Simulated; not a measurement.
# BeP+ (singlet): one geometry, many settings at distance P1–Be2 = 1.796 Å

Aim: run BeP+ (singlet) at one geometry under a spread of methods and options, and see what each costs and gives.

The runs use an electronic-structure code, Gaussian basis; the settings change from run to run.

40 further runs of the same task are left out: 22 for a known fault of the program, 12 that didn't finish, 6 set aside as unsound or not needed.

## Step 1: The geometry

The geometry derives from a PBE0/def2-TZVP stationary point (not a proven minimum). One bond is set to the value named and the two fragments are kept rigid.

2 atoms, charge 1, spin multiplicity 1.

Atoms are counted from 1 here; the program's logs count them from 0.

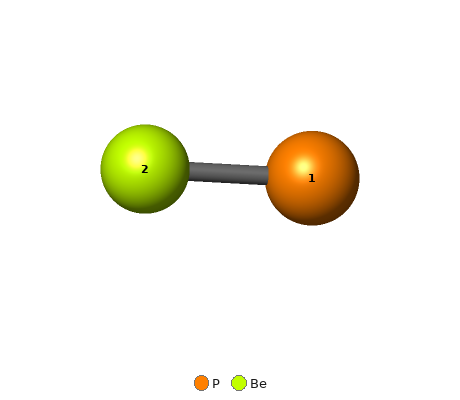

The structure; phosphorus orange, beryllium green; atoms are numbered from 1 in the order of the file.

## Step 2: BCCD(T) on UHF/cc-pVDZ

The input, in.yaml:

```yaml
crystal:
  periodic: [false, false, false]
  atoms:
    - {symbol: P, position_ang: [0.000000, 0.000000, 0.000000]}
    - {symbol: Be, position_ang: [0.000000, 0.000000, 1.796000]}
basis:
  gaussian: {orbitals: cc-pVDZ}
total_charge: 1
magnetization: {spin_polarized: true, initial_magnetization: 0}
correlation: {method: bccd_t, electrons: all, diis_vectors: 2}
```

Launch:

```bash
$ dft run in.yaml --threads 1 --pin off --events-out ev --progress --plain --max-ram 2393MiB
```

What it wrote, shortened:

```text
Functional definition: HF
  name "HF"
  cite "Fock, Z. Phys. 61, 126 (1930) doi:10.1007/BF01340294"
  parent pbe
[...]
322 factors; integrals over basis functions are off by at most 1.1e-3 eV
[...]
mean field -9660.00744762 eV, -354.9987259118 hartree, gradient 2.5e-6 eV, S^2 1.018373; 16 other end points of the search recorded, 0 dependent functions left out
determinant -9660.00744762 eV, -354.9987259118 hartree, with singles and doubles -9663.28589771 eV, -355.1192067304 hartree
determinant -9658.74635891 eV, -354.9523817564 hartree, with singles and doubles -9662.54605030 eV, -355.0920178397 hartree
determinant -9658.14442137 eV, -354.9302609599 hartree, with singles and doubles -9661.56273000 eV, -355.0558814852 hartree
determinant -9657.97334721 eV, -354.9239741006 hartree, with singles and doubles -9660.93306949 eV, -355.0327418882 hartree
determinant -9657.66066174 eV, -354.9124831213 hartree, with singles and doubles -9660.39184086 eV, -355.0128521028 hartree
determinant -9656.93682528 eV, -354.8858826222 hartree, with singles and doubles -9660.25748386 eV, -355.0079145740 hartree
reference -9660.00744762 eV, -354.9987259118 hartree; 9, 9 occupied and 23, 23 virtual orbitals, 322 factors
second order -2.60522288 eV of doubles, -0.00000000 eV of singles
cycle   1  -3.27437216 eV  change    4.1e-3 eV  update   1.3e-2
[...]
cycle  16  -3.29894944 eV  change    8.4e-6 eV  update   1.6e-5
perturbative correction -0.18767145 eV, -0.0068967986 hartree
WARN: the results are in doubt because among natural orbitals full CI differs from the method by +0.913 eV
Total energy: -9663.49406851 eV, -355.1268568663 hartree
In doubt: among natural orbitals full CI differs from the method by +0.913 eV
```

Run time: 3.9 s. Hardware: 1 thread of Arm Neoverse V2, shared host.

From the report: ⟨S²⟩ of the determinant 1.018 (pure singlet: 0.00); correlation -3.4866 eV; largest double amplitude 0.19. The determinant is far from a pure spin state, so its energy mixes those of several spin states (harmless only where they are near-degenerate, as at dissociation). Mind the lines of doubt at the end of the log.

## Step 3: CASCI(2,4)/def2-SVPD

The input, in.yaml:

```yaml
crystal:
  periodic: [false, false, false]
  atoms:
    - {symbol: P, position_ang: [0.000000, 0.000000, 0.000000]}
    - {symbol: Be, position_ang: [0.000000, 0.000000, 1.796000]}
basis:
  gaussian: {orbitals: def2-SVPD}
total_charge: 1
correlation: {active_space: {window: {electrons: 2, orbitals: 4}, fixed_orbitals: true, states: [{multiplicity: 1, weights: [1, 1]}]}}
output: {forces: true}
```

Same command.

What it wrote, shortened:

```text
Functional definition: HF
  name "HF"
  cite "Fock, Z. Phys. 61, 126 (1930) doi:10.1007/BF01340294"
  parent pbe
[...]
605 factors; integrals over basis functions are off by at most 1.7e-7 eV
[...]
mean field -9655.26041409 eV, -354.8242756473 hartree, gradient 1.0e-6 eV, S^2 0.000000; 2 other end points of the search recorded, 0 dependent functions left out
reference -9655.26041409 eV, -354.8242756473 hartree; 9, 9 occupied and 27, 27 virtual orbitals, 605 factors
state -9655.61152740 eV, -354.8371788234 hartree
state -9655.50706707 eV, -354.8333399771 hartree
[...]
Total energy: -9655.55929723 eV, -354.8352594002 hartree
Atom 0 at     0.000000     0.000000     0.000000 Å, force    -0.000000    -0.000000    -4.266939 eV/Å
Atom 1 at     0.000000     0.000000     1.796000 Å, force     0.000000     0.000000     4.266939 eV/Å
Dipole moment:     0.000000    -0.000000     1.434456 e Å
```

It took 0.39 s on 1 thread of Arm Neoverse V2, shared host.

From the report: 6 determinants; active occupations (of the averaged states) 1.33, 0.66, 0.01, 0.00.

## Step 4: NEVPT2(4,8)/def2-SVPD

The input, in.yaml:

```yaml
crystal:
  periodic: [false, false, false]
  atoms:
    - {symbol: P, position_ang: [0.000000, 0.000000, 0.000000]}
    - {symbol: Be, position_ang: [0.000000, 0.000000, 1.796000]}
basis:
  gaussian: {orbitals: def2-SVPD}
total_charge: 1
correlation: {method: sc_nevpt2, electrons: outside_noble_gas, active_space: {window: {electrons: 4, orbitals: 8}}}
```

Launched as before.

What it wrote:

```text
Functional definition: HF
  name "HF"
  cite "Fock, Z. Phys. 61, 126 (1930) doi:10.1007/BF01340294"
  parent pbe
  exchange = exact_x
  correlation = 0
369 factors; integrals over basis functions are off by at most 2.6e-4 eV
mean field evaluation 1: about -9654.2670 eV, gradient 1.2e1 eV
mean field evaluation 2: about -9654.2995 eV, gradient 1.3e1 eV
mean field evaluation 4: about -9655.2007 eV, gradient 1.6e0 eV
mean field evaluation 8: about -9655.2603 eV, gradient 9.9e-2 eV
mean field evaluation 16: about -9655.2563 eV, gradient 6.3e-1 eV
mean field -9655.26038029 eV, -354.8242744052 hartree, gradient 6.4e-6 eV, S^2 0.000000; 2 other end points of the search recorded, 0 dependent functions left out; unrestricted orbitals would lower it
reference -9655.26038029 eV, -354.8242744052 hartree; 9, 9 occupied and 27, 27 virtual orbitals, 369 factors
state -9657.34649080 eV, -354.9009375525 hartree
state -9657.34649080 eV, -354.9009375525 hartree; corrected -9658.69167235 eV, -354.9503720626 hartree
Total energy: -9658.69167235 eV, -354.9503720626 hartree
```

It took 1.5 s on 1 thread of Arm Neoverse V2, shared host.

From the report: 202 determinants; active occupations 1.93, 0.99, 0.99, 0.03, 0.03, 0.02, 0.02, 0.01.

## Step 5: CCSD/def2-mTZVP

The input, in.yaml:

```yaml
crystal:
  periodic: [false, false, false]
  atoms:
    - {symbol: P, position_ang: [0.000000, 0.000000, 0.000000]}
    - {symbol: Be, position_ang: [0.000000, 0.000000, 1.796000]}
basis:
  gaussian: {orbitals: def2-mTZVP}
total_charge: 1
magnetization: {spin_polarized: false}
hamiltonian: {xc: {name: PBE}}
correlation: {method: ccsd, electrons: valence, diis_vectors: 1}
accuracy: high
```

Launched as before.

What it wrote, shortened:

```text
Functional definition: PBE
  name "PBE"
  cite "Perdew, Burke & Ernzerhof, Phys. Rev. Lett. 77, 3865 (1996) doi:10.1103/PhysRevLett.77.3865"
  parent pbe
[...]
582 factors; integrals over basis functions are off by at most 3.2e-9 eV
[...]
mean field -9671.82407364 eV, -355.4329789086 hartree, gradient 1.5e-8 eV, S^2 0.000000; 5 other end points of the search recorded, 0 dependent functions left out; unrestricted orbitals would lower it
unrestricted determinant -9659.74367341 eV, -354.9890323884 hartree, S^2 1.0114
5 core orbitals not correlated: weight in the atoms' cores, before any rotation towards them, 1.000 or more for the frozen orbitals, at most 0.000 for the correlated occupied ones
reference -9658.21114301 eV, -354.9327129350 hartree; 4, 4 occupied and 24, 24 virtual orbitals, 582 factors
second order -3.17047567 eV of doubles, -0.18937292 eV of singles
cycle   1  -3.70561829 eV  change   -3.5e-1 eV  update   6.9e-2
[...]
cycle  79  -3.96674171 eV  change   9.2e-12 eV  update  3.4e-10
Total energy: -9662.17788473 eV, -355.0784880043 hartree
```

Wall time 2.6 s (1 thread of Arm Neoverse V2, shared host).

From the report: correlation -3.9667 eV; T1 0.013; largest double amplitude 0.20. The orbitals are Kohn-Sham ones, so correlation energy and T1 don't compare with those on Hartree-Fock orbitals.

## Step 6: CCSDT(Q)/def2-SVP

The input, in.yaml:

```yaml
crystal:
  periodic: [false, false, false]
  atoms:
    - {symbol: P, position_ang: [0.000000, 0.000000, 0.000000]}
    - {symbol: Be, position_ang: [0.000000, 0.000000, 1.796000]}
basis:
  gaussian: {orbitals: def2-SVP}
total_charge: 1
magnetization: {spin_polarized: false}
hamiltonian: {xc: {name: r2SCAN}}
correlation: {method: ccsdt_q, electrons: outside_noble_gas, diis_vectors: 4}
output: {forces: true}
```

Launched as before.

What it wrote, shortened:

```text
Functional definition: r2SCAN
  name "r2SCAN"
  cite "Furness, Kaplan, Ning, Perdew & Sun, J. Phys. Chem. Lett. 11, 8208 (2020) doi:10.1021/acs.jpclett.0c02405"
  cite "Furness, Kaplan, Ning, Perdew & Sun, J. Phys. Chem. Lett. 11, 9248 (2020) doi:10.1021/acs.jpclett.0c03077"
  parent r2scan
[...]
462 factors; integrals over basis functions are off by at most 1.9e-7 eV
[...]
mean field -9672.41861750 eV, -355.4548279923 hartree, gradient 3.0e-6 eV, S^2 0.000000; 4 other end points of the search recorded, 0 dependent functions left out; unrestricted orbitals would lower it
[...]
unrestricted determinant -9656.37401016 eV, -354.8651995478 hartree, S^2 1.0139
6 core orbitals not correlated: weight in the atoms' cores, before any rotation towards them, 1.000 or more for the frozen orbitals, at most 0.000 for the correlated occupied ones
reference -9655.03272995 eV, -354.8159084095 hartree; 3, 3 occupied and 18, 18 virtual orbitals, 462 factors
second order -2.73897613 eV of doubles, -0.07425236 eV of singles
cycle   1  -3.20180363 eV  change   -3.9e-1 eV  update   7.5e-2
[...]
cycle   8  -3.75811699 eV  change    1.1e-7 eV  update   1.3e-7
perturbative correction -0.05452568 eV, -0.0020037817 hartree
WARN: these amplitudes may be one of several solutions (largest doubles amplitude 0.85, level shift 0.00 eV)
[...]
Total energy: -9658.84537262 eV, -354.9560204434 hartree
Atom 0 at     0.000000     0.000000     0.000000 Å, force    -0.000000     0.000000    -4.919108 eV/Å
Atom 1 at     0.000000     0.000000     1.796000 Å, force    -0.000000    -0.000000     4.919108 eV/Å
Dipole moment:     0.000000    -0.000000     1.260553 e Å
```

Run time: 6 s. Hardware: 1 thread of Arm Neoverse V2, shared host.

From the report: correlation -3.8126 eV; T1 0.013; largest double amplitude 0.85. The orbitals are Kohn-Sham ones, so correlation energy and T1 don't compare with those on Hartree-Fock orbitals. The report flags that the cluster equations may have other roots.

## Step 7: All runs side by side

 † marks a result that the program doubts.

```csv
level,correlated,functions,energy (eV),time
BCCD(T) on UHF/cc-pVDZ †,all,32,-9663.4941,3.9 s
"CASCI(2,4)/def2-SVPD (mean of several states)",,36,-9655.5593,0.39 s
"NEVPT2(4,8)/def2-SVPD",outside noble gas,36,-9658.6917,1.5 s
CCSD/def2-mTZVP (on PBE orbitals),valence,33,-9662.1779,2.6 s
CCSDT(Q)/def2-SVP (on r2SCAN orbitals) †,outside noble gas,27,-9658.8454,6 s
```

## Step 8: What came out

```
quantity                                                  value
    runs                                                      5
quickest  CASCI(2,4)/def2-SVPD (mean of several states), 0.39 s
 slowest          CCSDT(Q)/def2-SVP (on r2SCAN orbitals) †, 6 s
```

In words: Total energies in different bases, with other cores or another treatment of relativity can't be set against each other. CCSDT(Q)/def2-SVP (on r2SCAN orbitals) † took 15 times as long as CASCI(2,4)/def2-SVPD (mean of several states); the jobs differ in more than the method.
